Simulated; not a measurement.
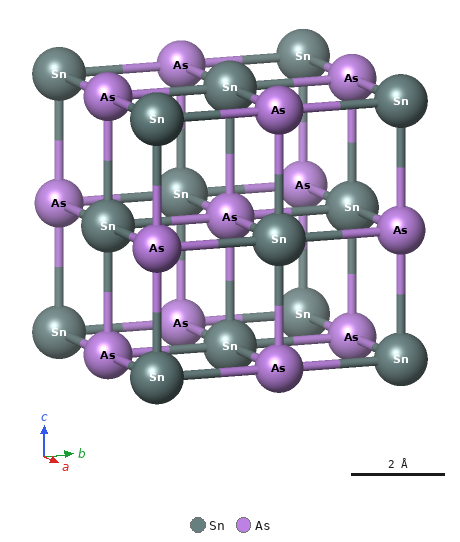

Fig. 1: The structure as given in the input (ball-and-stick view of the cell 4 times as large as that of the calculation, set on its symmetry axes, seen slightly off an axis). Near neighbours in the crystal (not all of them lie inside the picture): Sn has 6 As at 2.84 Å; As has 6 Sn at 2.84 Å.

Single-point calculation, with input and output: SnAs

The run: single-point calculation of SnAs (2 atoms in the cell). Method and program: DFT revPBE, scalar-relativistic, plane waves, PAW, no spin polarisation.

The structure derives from an entry of the Crystallography Open Database. It belongs to a series of runs on one base structure; here: input drawn at random.

The input
```yaml
crystal:
  lattice:
    - [0.0, 2.8405, 2.8405]
    - [2.8405, 0.0, 2.8405]
    - [2.8405, 2.8405, 0.0]
  atoms:
    - { symbol: Sn, position: [0.0, 0.0, 0.0] }
    - { symbol: As, position: [0.5, 0.5, 0.5] }
basis:
  ecutwfc: 420
kpoints:
  mp_grid: { grid: [6, 6, 6] }
hamiltonian:
  xc: revpbe
scf:
  occupations: { method: gaussian, width: 0.1 }
  lower_state_search: standard
output:
  forces: true
  stress: true
  eigenvalues: true
```

Launched with:
```bash
dft run input.yaml --threads 1 --pin off --max-ram 1331MiB --backend cpu --events-out ev --progress --plain --runs-dir out
```

Output
```
Engine: dft, x86_64-unknown-linux-gnu
Pseudopotentials: kind: paw
Pseudopotential: Sn, paw, valence charge 14, recommended cutoff 420 eV (normal), Sn.paw
Pseudopotential: As, paw, valence charge 15, recommended cutoff 420 eV (normal), As.paw
Functional definition: revPBE
  parameter kappa = 1.245
  parameter beta = 0.06672455060314922
  exchange = pbe_x(kappa = kappa, mu = beta*pi^2/3)
  correlation = pbe_c(beta = beta)
Crystal: 2 atoms, lattice volume = 45.837 Å³
Basis set: ecut = 420 eV, 893 PW (Γ), exchange–correlation on 54×54×54 points (8 copies of the dense FFT grid, shifted against one another)
Bands: 19, of which v1, the nominal top of the filled ones, is band 15 counted from 1 (14 counted from 0)
Symmetry: 48 space group operations
Space group: Fm-3m (ITA 225), of the structure as read, at distance tolerance 3.6e-5 Å
k-points: 16 of 216
Non-local potential: Sn, projectors of the file, l = 0: 2, l = 1: 2, l = 2: 2, l = 3: 2
Non-local potential: As, projectors of the file, l = 0: 2, l = 1: 2, l = 2: 3, l = 3: 1
PAW form: soft (Blöchl's): semilocal exchange-correlation on the pseudo side does not see the compensation charge
PAW frozen core: Sn, regenerated for the run's functional, and the local potential with it (the file was generated under x = pbe(κ = 0.804, μ = 0.2195149727645171), c = pbe(β = 0.06672455060314922))
PAW frozen core: As, regenerated for the run's functional, and the local potential with it (the file was generated under x = pbe(κ = 0.804, μ = 0.2195149727645171), c = pbe(β = 0.06672455060314922))
PAW one-centre angular grid: Sn, 590 points (default); XC on 64 Gauss nodes
PAW one-centre angular grid: As, 590 points (default); XC on 64 Gauss nodes
Initial density: superposition of atomic densities (neutral atoms: chi_scale 0, normalization atom), corrected by the library's trained network
Initial wavefunctions: pseudopotential atomic-orbital guess
Functional: x = revpbe(κ = 1.245, μ = 0.2195149727645171), c = pbe(β = 0.06672455060314922)
SCF iter   1: F=—  HF=-10890.600447 eV  |F-HF|=—  |Δ(HF+E_count)|=         —  Δρ=2.64e-3  dr2=2.11e-3  ethr=1.77e-3  ⟨swp⟩=5.7  Hψ=1442  notcnv=0
preconditioner: auto → none  [insulator: Δε(μ)=0.221 eV  Ē_g=18.570 eV  σ=0.100 eV  W_gap=0.87  n_scr=14 (ndim 8)  ℏωp=23.9 eV  f_vac=0.000  D(μ)=0.67/eV (n_scr^D=0)  ε∞_Penn≈2.7]
SCF iter   2: F=—  HF=-10890.599249 eV  |F-HF|=—  |Δ(HF+E_count)|=   1.20e-3  Δρ=7.14e-4  dr2=2.18e-4  ethr=7.27e-6  ⟨swp⟩=2.0  Hψ=582  notcnv=0
SCF iter   3: F=—  HF=-10890.599202 eV  |F-HF|=—  |Δ(HF+E_count)|=   4.75e-5  Δρ=3.97e-4  dr2=3.77e-5  ethr=7.50e-7  ⟨swp⟩=2.0  Hψ=436  notcnv=0
SCF iter   4: F=—  HF=-10890.599212 eV  |F-HF|=—  |Δ(HF+E_count)|=   1.08e-5  Δρ=8.72e-5  dr2=1.86e-6  ethr=1.30e-7  ⟨swp⟩=2.0  Hψ=369  notcnv=0
SCF iter   5: F=—  HF=-10890.599212 eV  |F-HF|=—  |Δ(HF+E_count)|=   2.07e-7  Δρ=3.26e-5  dr2=2.62e-7  ethr=6.42e-9  ⟨swp⟩=2.0  Hψ=519  notcnv=0
SCF iter   6: F=-10890.599212 eV  HF=-10890.599212 eV  |F-HF|=2.22e-8  |Δ(HF+E_count)|=   1.85e-7  Δρ=7.92e-6  dr2=1.94e-8  ethr=3.45e-10  ⟨swp⟩=6.8  Hψ=1403  notcnv=0
SCF 1 converged in 6 iterations: F = -10890.599212 eV  dr2 = 1.94e-8
  greatest PAW one-centre occupation: 0.999 electrons in one spin orbital (limit 2), on the As atom at site 1 (counted from 0), in its partial waves of l = 2
```

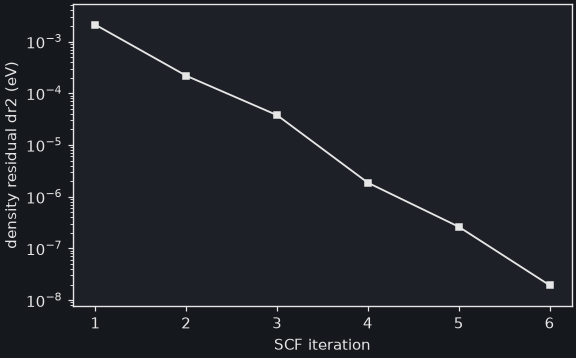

Fig. 2: Convergence of the self-consistent field: density residual dr2 against the SCF iteration. The residual falls at every step.

```
SCF converged after 6 iterations
Free energy (F): -10890.599212 eV
Harris-Foulkes:  -10890.599212 eV  (|F-HF|=2.22e-8)
Internal energy: -10890.596081 eV  (E = F + TS)
E sigma→0 (E₀):  -10890.597646 eV
Entropy (-TS):   -0.003132 eV (-1.566 meV/atom)
Fermi energy:    11.259497 eV
--- Per-component energies (eV) ---
  E_band       = -286.342848
  E_kinetic    = 290.370425
  E_local      = -2437.280908  (includes V_loc(G=0)·N_el)
  E_nonlocal   = -704.263983
  E_hartree    = 1431.330030
  E_xc         = -462.745870
  E_vxc        = -175.495208  (∫ρ·V_xc dr)
  E_paw        = -5981.529627  (= ΣΔE_a)
  E_vpaw       = -122.341087  (= ΣTr[D̂ρ^β])
  E_aug_tail   = 0.000008  (compensation charges beyond the density's cutoff)
  E_ewald      = -3026.326858
  E_core_change = -0.149297  (= ΣΔE_core)
  E_smearing   = -0.003132  (= −TS)
  E_closure    = -0.000000  (closes the sum)
  Σ components = -10890.599212   (vs F -10890.599212, Δ=0.00e0)
--- Forces (eV/Å), atoms counted from 1 ---
  atom   1  Sn    -0.00000000     0.00000000     0.00000000
  atom   2  As     0.00000000    -0.00000000    -0.00000000
  max |Σ_I F_I| component: 4.21e-30 eV/Å
--- Stress (GPa, compression-positive) ---
        5.750609       0.000000       0.000000
       -0.000000       5.750609      -0.000000
        0.000000      -0.000000       5.750609
  P = ⅓ Tr σ = 5.7506 GPa (57.506 kbar)
--- Band table (eV; the first three rows and the last of 16) ---
  k-point 0: bands = ["-24.0218", "-24.0218", "-24.0153", "-24.0153", "-24.0153", "-10.0859", "-10.0859", "-10.0782", "-10.0782", "-10.0782", "-1.8167", "9.1004", "10.3963", "10.3963", "10.3963", "17.1622", "17.1622", "17.1622", "17.5523"]
  k-point 1: bands = ["-24.0217", "-24.0217", "-24.0152", "-24.0151", "-24.0151", "-10.0899", "-10.0899", "-10.0773", "-10.0727", "-10.0727", "-1.4787", "6.9703", "10.4386", "10.4386", "11.8363", "15.5674", "15.5674", "15.7587", "17.6928"]
  k-point 2: bands = ["-24.0214", "-24.0214", "-24.0149", "-24.0145", "-24.0145", "-10.0992", "-10.0992", "-10.0759", "-10.0603", "-10.0603", "-0.5346", "4.4030", "10.6435", "10.6435", "12.4483", "13.7410", "13.7410", "14.5315", "19.1770"]
  k-point 15: bands = ["-24.0220", "-24.0210", "-24.0152", "-24.0141", "-24.0135", "-10.1298", "-10.0814", "-10.0804", "-10.0560", "-10.0432", "1.0660", "4.7336", "6.0332", "7.2424", "10.8676", "15.6150", "15.9329", "19.2242", "19.8763"]
```

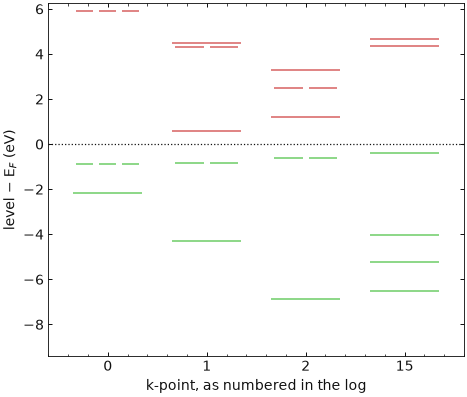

Fig. 3: Kohn–Sham levels near the Fermi level (dotted) at the few k-points that the log prints; levels within 0.02 eV of each other stand side by side. The system is metallic on the full mesh.

Results in brief

- outcome: converged
- space group (tolerance 0.01 Å): Fm-3m (225)
- electrons treated: 29
- free energy: −10890.5992 eV
- Fermi energy: 11.259 eV
- gap on the k-point mesh: none (metallic)
- pressure: 5.75 GPa
- largest force (length of the vector): under 0.001 eV/Å
- hardware: 1 thread of an x86-64 CPU, shared host
- wall time: 2.5 s
- peak memory: 0.32 GiB

Notes

The cell is under a pressure of 5.8 GPa at this level, so it is not at its equilibrium volume.
